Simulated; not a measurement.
# Magnetic state of ZnFe3C from several starts

Aim: find out whether ZnFe3C carries moments, and which collinear order costs least.

Main program and level: unnamed code; PBEsol; plane-wave spin-polarised DFT, collinear, default PAW files, self-consistent single point.

**1. Starting point**

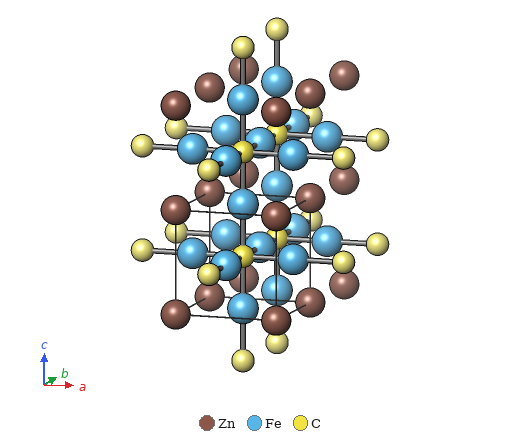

Start, viewed slightly off an axis; zinc brown, iron blue, carbon yellow. 1×2×2 cells are drawn. Some periodic images of atoms are drawn too.

**2. Run 1 (ferro +++)**

The first start has every moment pointing the same way.

input.yaml reads:

```yaml
crystal:
  lattice:
    - [3.77289, 0.0, 0.0]
    - [0.0, 3.77289, 0.0]
    - [0.0, 0.0, 3.77289]
  atoms:
    - { symbol: Zn, position: [0.0, 0.0, 0.0] }
    - { symbol: Fe, position: [0.5, 0.0, 0.5], spin: 2.8 }
    - { symbol: Fe, position: [0.0, 0.5, 0.5], spin: 2.8 }
    - { symbol: Fe, position: [0.5, 0.5, 0.0], spin: 2.8 }
    - { symbol: C, position: [0.5, 0.5, 0.5] }
magnetization:
  spin_polarized: true
kpoints:
  mp_grid: { grid: [10, 10, 10] }
hamiltonian:
  xc: pbesol
scf:
  occupations: { method: fermi_dirac, width: 0.1 }
  lower_state_search: "off"
checkpoint:
  write: ground.run
  compress: false
  write_wavefunctions: false
  write_every: 100000
output:
  write_density: true
  write_potential: true
  elf: true
  volumetric_format: npy
```

Started as:

```bash
> dft run input.yaml --threads 4 --pin off --max-ram 8192MiB --backend cpu --events-out ev --progress --plain --runs-dir out
```

Numbers of over 12 decimals in the logs are rounded to 6 here.

The program printed:

```text
Engine: dft, aarch64-unknown-linux-gnu
Pseudopotentials: kind: paw
Pseudopotential: Zn, paw, valence charge 12, recommended cutoff 420 eV (normal), Zn.paw
Pseudopotential: Fe, paw, valence charge 16, recommended cutoff 420 eV (normal), Fe.paw
Pseudopotential: C, paw, valence charge 4, recommended cutoff 420 eV (normal), C.paw
Functional definition: PBEsol
  exchange = pbesol_x
  correlation = pbesol_c
Crystal: 5 atoms, lattice volume = 53.706 Å³
Basis set: ecut = 420 eV, 1021 PW (Γ)
Bands: 44, of which v1, the nominal top of the filled ones, is band 32 counted from 1 (31 counted from 0)
Symmetry: 48 space group operations
Space group: Pm-3m (ITA 221), of the structure as read, at distance tolerance 3.8e-5 Å
Magnetic group: BNS 221.92 (UNI 1594), of the structure as read, at distance tolerance 3.8e-5 Å
k-points: 56 of 1000
Non-local potential: Zn, projectors of the file, l = 0: 2, l = 1: 2, l = 2: 3, l = 3: 1
Non-local potential: Fe, projectors of the file, l = 0: 3, l = 1: 2, l = 2: 3, l = 3: 1
Non-local potential: C, projectors of the file, l = 0: 2, l = 1: 2, l = 2: 1
PAW form: soft (Blöchl's): semilocal exchange-correlation on the pseudo side does not see the compensation charge
PAW frozen core: Zn, regenerated for the run's functional, and the local potential with it (the file was generated under x = pbe(κ = 0.804, μ = 0.219515), c = pbe(β = 0.066725))
PAW frozen core: Fe, regenerated for the run's functional, and the local potential with it (the file was generated under x = pbe(κ = 0.804, μ = 0.219515), c = pbe(β = 0.066725))
PAW frozen core: C, regenerated for the run's functional, and the local potential with it (the file was generated under x = pbe(κ = 0.804, μ = 0.219515), c = pbe(β = 0.066725))
PAW one-centre angular grid: Zn, 590 points (default); XC on 64 Gauss nodes
PAW one-centre angular grid: Fe, 590 points (default); XC on 64 Gauss nodes
PAW one-centre angular grid: C, 110 points (default); XC on 64 Gauss nodes
Initial density: superposition of atomic densities (chi_scale 0.1, normalization cell, long waves kept (reshape's long-wave potential 0.00 eV rms))
Starting moments: Σ|m| = 8.4 μB on 3 of 5 sites
Initial wavefunctions: pseudopotential atomic-orbital guess
Functional: x = pbesol(κ = 0.804, μ = 0.123457), c = pbesol(β = 0.046)
SCF iter   1: F=—  HF=-16875.424969 eV  |F-HF|=—  |Δ(HF+E_count)|=         —  Δρ=6.15e-2 (↑5.48e-2 ↓6.15e-2)  dr2=7.36e0  dr2_m=7.34e-1  M=6.528 μB ∫|m|=6.856 μB  β_m=0.30  ethr=3.10e-3  ⟨swp⟩=6.3  Hψ=16972  notcnv=0
preconditioner: auto → Kerker (q_TF=auto, 2.809 Å⁻¹)  [metal: Δε(μ)=0.006 eV  Ē_g=9.133 eV  σ=0.100 eV  W_gap=0.02  n_scr=18 (ndim 8)  ℏωp=32.0 eV  f_vac=0.000  D(μ)=5.03/eV (n_scr^D=80)]
spin=Collinear: Kerker preconditioning applied to the charge; magnetization (m = ρ↑ − ρ↓) channel mixes plain (no charge-response kernel on spin).
SCF iter   2: F=—  HF=-16874.690611 eV  |F-HF|=—  |Δ(HF+E_count)|=   7.34e-1  Δρ=4.58e-2 (↑4.58e-2 ↓3.98e-2)  dr2=2.73e0  dr2_m=6.22e-1  M=6.173 μB ∫|m|=6.623 μB  β_m=0.30  ethr=3.10e-3  ⟨swp⟩=2.2  Hψ=8798  notcnv=0  defer=270
SCF iter   3: F=—  HF=-16874.222695 eV  |F-HF|=—  |Δ(HF+E_count)|=   4.68e-1  Δρ=3.70e-2 (↑3.64e-2 ↓3.70e-2)  dr2=6.16e-1  dr2_m=6.04e-1  M=5.762 μB ∫|m|=6.342 μB  β_m=0.30  ethr=3.10e-3  ⟨swp⟩=2.0  Hψ=6593  notcnv=0  defer=277
SCF iter   4: F=—  HF=-16874.168513 eV  |F-HF|=—  |Δ(HF+E_count)|=   5.42e-2  Δρ=3.45e-2 (↑3.45e-2 ↓3.37e-2)  dr2=1.69e-1  dr2_m=5.37e-1  M=5.447 μB ∫|m|=6.114 μB  β_m=0.30  ethr=9.63e-4  ⟨swp⟩=2.2  Hψ=6223  notcnv=0  defer=277
SCF iter   5: F=—  HF=-16874.196701 eV  |F-HF|=—  |Δ(HF+E_count)|=   2.82e-2  Δρ=3.08e-2 (↑3.08e-2 ↓2.76e-2)  dr2=1.31e-2  dr2_m=4.15e-1  M=5.234 μB ∫|m|=5.954 μB  β_m=0.30  ethr=2.64e-4  ⟨swp⟩=2.1  Hψ=8998  notcnv=0  defer=289
SCF iter   6: F=—  HF=-16874.247321 eV  |F-HF|=—  |Δ(HF+E_count)|=   5.06e-2  Δρ=2.62e-2 (↑2.62e-2 ↓2.61e-2)  dr2=3.97e-3  dr2_m=3.34e-1  M=5.043 μB ∫|m|=5.796 μB  β_m=0.30  ethr=2.05e-5  ⟨swp⟩=2.3  Hψ=8063  notcnv=0  defer=289
SCF iter   7: F=—  HF=-16874.285242 eV  |F-HF|=—  |Δ(HF+E_count)|=   3.79e-2  Δρ=2.40e-2 (↑2.40e-2 ↓2.36e-2)  dr2=2.80e-3  dr2_m=2.77e-1  M=4.871 μB ∫|m|=5.645 μB  β_m=0.30  ethr=6.21e-6  ⟨swp⟩=2.5  Hψ=7304  notcnv=0  defer=289
SCF iter   8: F=—  HF=-16874.313590 eV  |F-HF|=—  |Δ(HF+E_count)|=   2.83e-2  Δρ=2.14e-2 (↑2.14e-2 ↓2.10e-2)  dr2=1.04e-3  dr2_m=2.21e-1  M=4.732 μB ∫|m|=5.517 μB  β_m=0.30  ethr=4.37e-6  ⟨swp⟩=2.1  Hψ=6949  notcnv=0  defer=289
SCF iter   9: F=—  HF=-16874.335730 eV  |F-HF|=—  |Δ(HF+E_count)|=   2.21e-2  Δρ=1.92e-2 (↑1.90e-2 ↓1.92e-2)  dr2=3.58e-4  dr2_m=1.79e-1  M=4.606 μB ∫|m|=5.397 μB  β_m=0.30  ethr=1.63e-6  ⟨swp⟩=2.0  Hψ=7214  notcnv=0  defer=289
SCF iter  10: F=—  HF=-16874.352895 eV  |F-HF|=—  |Δ(HF+E_count)|=   1.72e-2  Δρ=1.69e-2 (↑1.68e-2 ↓1.69e-2)  dr2=5.45e-4  dr2_m=1.39e-1  M=4.507 μB ∫|m|=5.298 μB  β_m=0.30  ethr=5.59e-7  ⟨swp⟩=2.1  Hψ=8113  notcnv=0  defer=289
[...]
SCF iter  12: F=—  HF=-16874.374954 eV  |F-HF|=—  |Δ(HF+E_count)|=   9.33e-3  Δρ=1.26e-2 (↑1.25e-2 ↓1.26e-2)  dr2=1.28e-4  dr2_m=7.72e-2  M=4.370 μB ∫|m|=5.148 μB  β_m=0.30  ethr=5.37e-7  ⟨swp⟩=2.0  Hψ=7525  notcnv=0  defer=289
Mixer restart at iter 12: flushing history
spin-set hold released at iteration 12 (site moments contracting): the magnetisation degrees of freedom join the quasi-Newton model from the next iteration; the mixer history was flushed
SCF iter  13: F=—  HF=-16874.381781 eV  |F-HF|=—  |Δ(HF+E_count)|=   6.83e-3  Δρ=1.07e-2 (↑1.07e-2 ↓1.07e-2)  dr2=1.36e-4  dr2_m=5.63e-2  M=4.322 μB ∫|m|=5.090 μB  β_m=0.37  ethr=2.00e-7  ⟨swp⟩=2.0  Hψ=8223  notcnv=0  defer=289
SCF iter  14: F=—  HF=-16874.396044 eV  |F-HF|=—  |Δ(HF+E_count)|=   1.43e-2  Δρ=4.20e-3 (↑4.03e-3 ↓4.20e-3)  dr2=8.32e-5  dr2_m=8.28e-3  M=4.187 μB ∫|m|=4.910 μB  β_m=0.66  ethr=2.00e-7  ⟨swp⟩=2.6  Hψ=9412  notcnv=0  defer=288
SCF iter  15: F=—  HF=-16874.398437 eV  |F-HF|=—  |Δ(HF+E_count)|=   2.39e-3  Δρ=4.43e-4 (↑4.42e-4 ↓4.43e-4)  dr2=1.29e-4  dr2_m=5.19e-5  M=4.115 μB ∫|m|=4.798 μB  β_m=0.71  ethr=1.30e-7  ⟨swp⟩=2.7  Hψ=9314  notcnv=0  defer=288
SCF iter  16: F=—  HF=-16874.398473 eV  |F-HF|=—  |Δ(HF+E_count)|=   3.59e-5  Δρ=2.64e-4 (↑2.54e-4 ↓2.64e-4)  dr2=6.56e-5  dr2_m=1.35e-5  M=4.118 μB ∫|m|=4.798 μB  β_m=0.68  ethr=1.30e-7  ⟨swp⟩=2.0  Hψ=8010  notcnv=0  defer=288
SCF iter  17: F=—  HF=-16874.398476 eV  |F-HF|=—  |Δ(HF+E_count)|=   3.08e-6  Δρ=1.65e-4 (↑4.32e-5 ↓1.65e-4)  dr2=9.26e-6  dr2_m=4.52e-6  M=4.119 μB ∫|m|=4.798 μB  β_m=0.83  ethr=1.03e-7  ⟨swp⟩=2.1  Hψ=6040  notcnv=0  defer=288
SCF iter  18: F=—  HF=-16874.398478 eV  |F-HF|=—  |Δ(HF+E_count)|=   1.94e-6  Δρ=4.65e-5 (↑2.07e-5 ↓4.65e-5)  dr2=1.38e-6  dr2_m=2.81e-7  M=4.118 μB ∫|m|=4.795 μB  β_m=0.69  ethr=1.45e-8  ⟨swp⟩=1.5  Hψ=5861  notcnv=0  defer=288
SCF iter  19: F=—  HF=-16874.398477 eV  |F-HF|=—  |Δ(HF+E_count)|=   2.43e-7  Δρ=1.02e-5 (↑6.48e-6 ↓1.02e-5)  dr2=1.05e-7  dr2_m=4.87e-9  M=4.118 μB ∫|m|=4.794 μB  β_m=0.69  ethr=2.16e-9  ⟨swp⟩=2.0  Hψ=6279  notcnv=0  defer=288
SCF iter  20: F=-16874.398477 eV  HF=-16874.398477 eV  |F-HF|=2.35e-9  |Δ(HF+E_count)|=   2.03e-8  Δρ=1.89e-6 (↑1.53e-6 ↓1.89e-6)  dr2=4.89e-9  dr2_m=4.28e-10  M=4.118 μB ∫|m|=4.794 μB  ethr=1.56e-10  ⟨swp⟩=9.0  Hψ=14837  notcnv=0
SCF 1 converged in 20 iterations: F = -16874.398477 eV  dr2 = 4.89e-9
  greatest PAW one-centre occupation: 1.001 electrons in one spin orbital (limit 2), on the Fe atom at site 2 (counted from 0), in its partial waves of l = 1
SCF converged after 20 iterations
Magnetization: 4.1180 μB (34.0590 up, 29.9410 down)
Absolute magnetization: 4.7926 μB (∫|ρ↑−ρ↓|, with the PAW one-centre terms)
Spin contamination: 0.0749 ħ² per cell (⟨S²⟩ above its minimum at these occupations)
Per-site moments (μB) at R_I (Å): [(-0.059404, 1.100482), (1.342306, 0.7781585625), (1.342306, 0.7781585625), (1.342306, 0.7781585625), (-0.120580, 0.7781585625)]
Free energy (F): -16874.398477 eV
Harris-Foulkes:  -16874.398477 eV  (|F-HF|=2.35e-9)
Internal energy: -16874.269814 eV  (E = F + TS)
E sigma→0 (E₀):  -16874.334146 eV
Entropy (-TS):   -0.128663 eV (-25.733 meV/atom)
Fermi energy:    16.115840 eV
--- Per-component energies (eV) ---
  E_band       = -612.395418
  E_kinetic    = 1279.215894
  E_local      = -8262.152615  (includes V_loc(G=0)·N_el)
  E_nonlocal   = 1293.555253
  E_hartree    = 3465.208610
  E_xc         = -537.724377
  E_vxc        = -570.081228  (∫ρ·V_xc dr)
  E_paw        = -5883.874695  (= ΣΔE_a)
  E_vpaw       = -1283.352203  (= ΣTr[D̂ρ^β])
  E_aug_tail   = 0.002443  (compensation charges beyond the density's cutoff)
  E_ewald      = -8229.856388
  E_core_change = 1.356060  (= ΣΔE_core)
  E_smearing   = -0.128663  (= −TS)
  E_closure    = 0.000000  (closes the sum)
  Σ components = -16874.398477   (vs F -16874.398477, Δ=0.00e0)
--- Band table (eV; the first three rows and the last of 112) ---
  k-point 0 ↑: bands = [... 28 lower, 14.6925, 14.6925, 14.9474, 14.9474, 15.8734, 15.8933, 15.8933, 15.8933, ... 8 higher]
  k-point 1 ↑: bands = [... 28 lower, 14.6991, 14.6991, 14.9468, 15.0500, 15.8284, 15.8934, 15.9751, 15.9751, ... 8 higher]
  k-point 2 ↑: bands = [... 28 lower, 14.6975, 14.6975, 14.9442, 14.9984, 15.6977, 15.8937, 16.2128, 16.2128, ... 8 higher]
  k-point 55 ↓: bands = [... 28 lower, 15.2806, 15.2806, 15.2806, 16.8829, 16.8829, 17.2712, 17.2712, 17.2712, ... 8 higher]
```

The job ended after 8.2 s (4 threads of Arm Neoverse V1, shared host; peak memory 0.5 GiB; 31 s of CPU time).

Site moment by atom:

| atom | site moment (μB) |
| --- | --- |
| Zn1 | -0.06 |
| Fe2 | 1.34 |
| Fe3 | 1.34 |
| Fe4 | 1.34 |
| C5 | -0.12 |

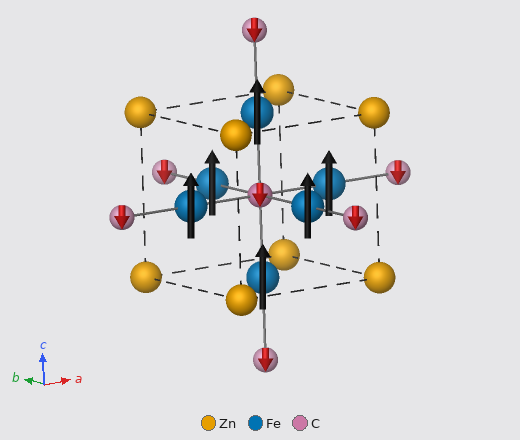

Site moment as arrows, the longest 1.34 μB. Up and down stand for the sign. Arrows give size and sign along the axis of quantisation, drawn up and down the page. Each arrow also spans its atom, so small moments look longer than they are. The two directions have two colours. Some periodic images of atoms are drawn too.

The run ends ferromagnetic, with moments up to 1.34 μB.

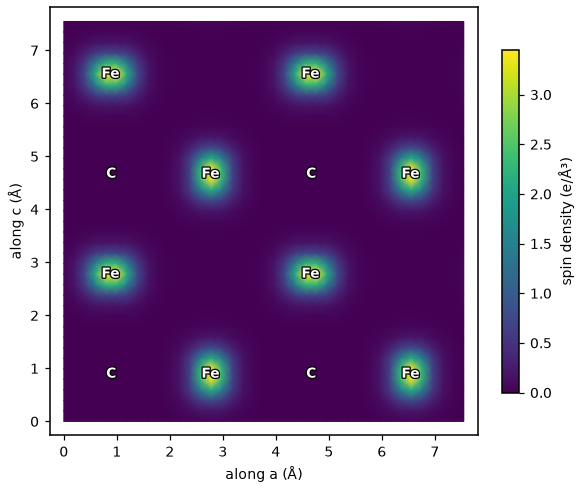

Spin density in the ac plane at fractional y = 0.500, with atoms of Fe and C within 0.2 Å of it. The map starts off the cell's origin, so that atoms lie inside it.

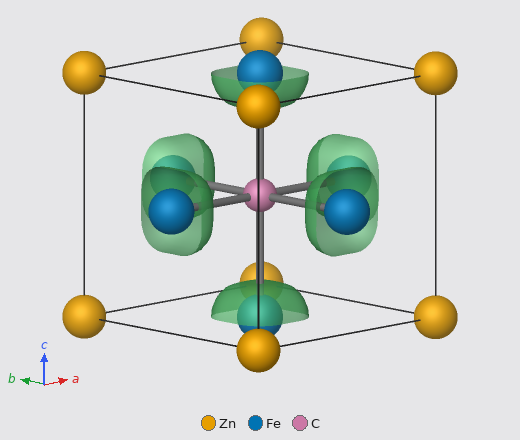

Surface of spin density = 0.29 e/Å³, which holds about 70 % of the integral of its size.

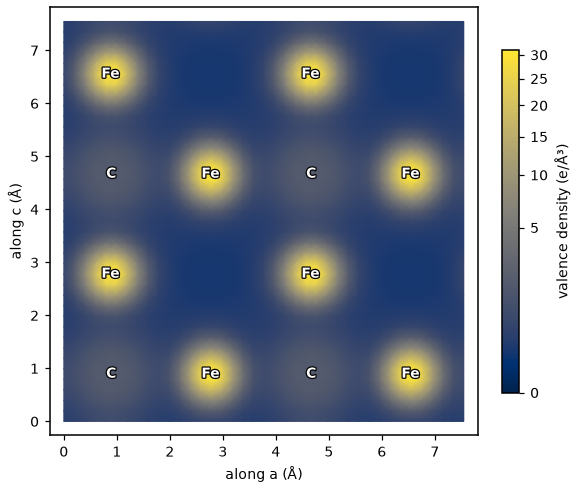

Valence density in the ac plane at fractional y = 0.500, with atoms of Fe and C within 0.2 Å of it. It is the smooth field of the valence electrons, not physical close to the nuclei. The map starts off the cell's origin, so that atoms lie inside it. The colour scale is stretched toward low values.

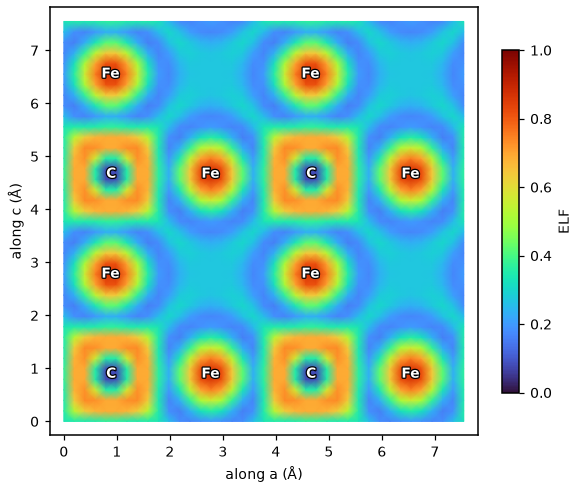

ELF in the ac plane at fractional y = 0.500, with atoms of Fe and C within 0.2 Å of it. It is the smooth field of the valence electrons, not physical close to the nuclei. The map starts off the cell's origin, so that atoms lie inside it.

**3. Order 2, typed as ferri ++−**

Now an order with opposed moments, at the same cutoff and smearing.

input.yaml, the sections that differ from step 2:

```yaml
crystal:
  lattice:
    - [3.77289, 0.0, 0.0]
    - [0.0, 3.77289, 0.0]
    - [0.0, 0.0, 3.77289]
  atoms:
    - { symbol: Zn, position: [0.0, 0.0, 0.0] }
    - { symbol: Fe, position: [0.5, 0.0, 0.5], spin: 2.8 }
    - { symbol: Fe, position: [0.0, 0.5, 0.5], spin: 2.8 }
    - { symbol: Fe, position: [0.5, 0.5, 0.0], spin: -2.8 }
    - { symbol: C, position: [0.5, 0.5, 0.5] }
# magnetization, kpoints, hamiltonian, scf, checkpoint: as in step 2
# output: removed
```

The program printed:

```text
[...]
Crystal: 5 atoms, lattice volume = 53.706 Å³
Basis set: ecut = 420 eV, 1021 PW (Γ)
Bands: 44, of which v1, the nominal top of the filled ones, is band 32 counted from 1 (31 counted from 0)
Symmetry: 16 space group operations
[...]
k-points: 126 of 1000
[...]
Starting moments: Σ|m| = 8.4 μB on 3 of 5 sites
[...]
SCF iter   1: F=—  HF=-16875.295212 eV  |F-HF|=—  |Δ(HF+E_count)|=         —  Δρ=6.18e-2 (↑5.73e-2 ↓6.18e-2)  dr2=7.44e0  dr2_m=8.18e-1  M=2.382 μB ∫|m|=6.799 μB  β_m=0.30  ethr=3.10e-3  ⟨swp⟩=5.7  Hψ=37865  notcnv=0  defer=153
[...]
SCF iter  15: F=—  HF=-16874.067495 eV  |F-HF|=—  |Δ(HF+E_count)|=   1.04e-2  Δρ=2.14e-2 (↑2.14e-2 ↓8.21e-3)  dr2=1.43e-1  dr2_m=9.98e-2  M=2.486 μB ∫|m|=4.955 μB  β_m=0.30  ethr=2.76e-6  ⟨swp⟩=1.9  Hψ=12434  notcnv=0  defer=680
[...]
spin-set hold released at iteration 15 (site moments' squared step at or under half its running peak, from the soft ceiling on): the magnetisation degrees of freedom join the quasi-Newton model from the next iteration; the mixer history was flushed
SCF iter  16: F=—  HF=-16874.097254 eV  |F-HF|=—  |Δ(HF+E_count)|=   2.98e-2  Δρ=2.95e-2 (↑8.23e-3 ↓2.95e-2)  dr2=7.65e-1  dr2_m=5.79e-2  M=2.337 μB ∫|m|=4.867 μB  β_m=0.18  ethr=2.76e-6  ⟨swp⟩=2.8  Hψ=22291  notcnv=0  defer=679  recentre
[...]
SCF iter  37: F=-16874.398477 eV  HF=-16874.398477 eV  |F-HF|=9.36e-9  |Δ(HF+E_count)|=   2.63e-8  Δρ=6.35e-6 (↑3.43e-6 ↓6.35e-6)  dr2=2.25e-8  dr2_m=3.82e-9  M=4.118 μB ∫|m|=4.794 μB  ethr=1.42e-10  ⟨swp⟩=1.2  Hψ=26989  notcnv=0
SCF 1 converged in 37 iterations: F = -16874.398477 eV  dr2 = 2.25e-8
[...]
SCF converged after 37 iterations
Magnetization: 4.1180 μB (34.0590 up, 29.9410 down)
Absolute magnetization: 4.7926 μB (∫|ρ↑−ρ↓|, with the PAW one-centre terms)
[...]
Per-site moments (μB) at R_I (Å): [(-0.059403, 1.100482), (1.342280, 0.7781585625), (1.342280, 0.7781585625), (1.342371, 0.7781585625), (-0.120588, 0.7781585625)]
Free energy (F): -16874.398477 eV
[...]
Internal energy: -16874.269813 eV  (E = F + TS)
E sigma→0 (E₀):  -16874.334145 eV
Entropy (-TS):   -0.128664 eV (-25.733 meV/atom)
Fermi energy:    16.115829 eV
[...]
```

The job ended after 28 s (4 threads; peak memory 0.68 GiB).

Site moment by atom:

| atom | site moment (μB) |
| --- | --- |
| Zn1 | -0.06 |
| Fe2 | 1.34 |
| Fe3 | 1.34 |
| Fe4 | 1.34 |
| C5 | -0.12 |

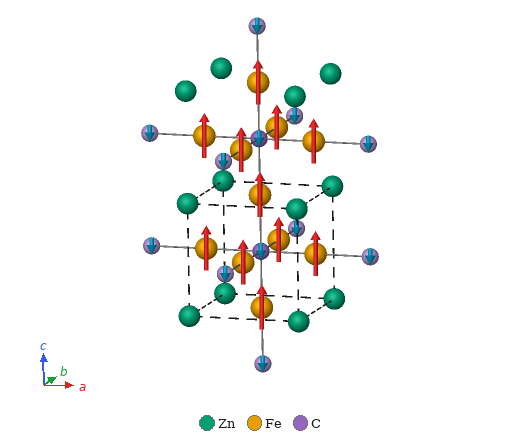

Site moment as arrows, the longest 1.34 μB. Up and down stand for the sign. Arrows give size and sign along the axis of quantisation, drawn up and down the page. Each arrow also spans its atom, so small moments look longer than they are. The two directions have two colours. 1×1×2 cells are drawn. Some periodic images of atoms are drawn too.

The run ends ferromagnetic, with moments up to 1.34 μB; some typed moments turned over.

[end of part 1 of 2]

[Logs and program files are shortened in this print: banners, set-up blocks, solver, clock and traceback lines can be left out without a mark of their own.]

[Logs are printed without paths, hosts, clocks, repeated set-up lines and the standing remarks that a program may print on its own settings, such as how far it seeks lower states.]

[Hosts, paths, dates, database ids (printed as entryN), source tags and the programs' standing remarks are cut or masked in the printed files.]

[Where a cell is said to come from a database of computed structures, the database is the Materials Project.]
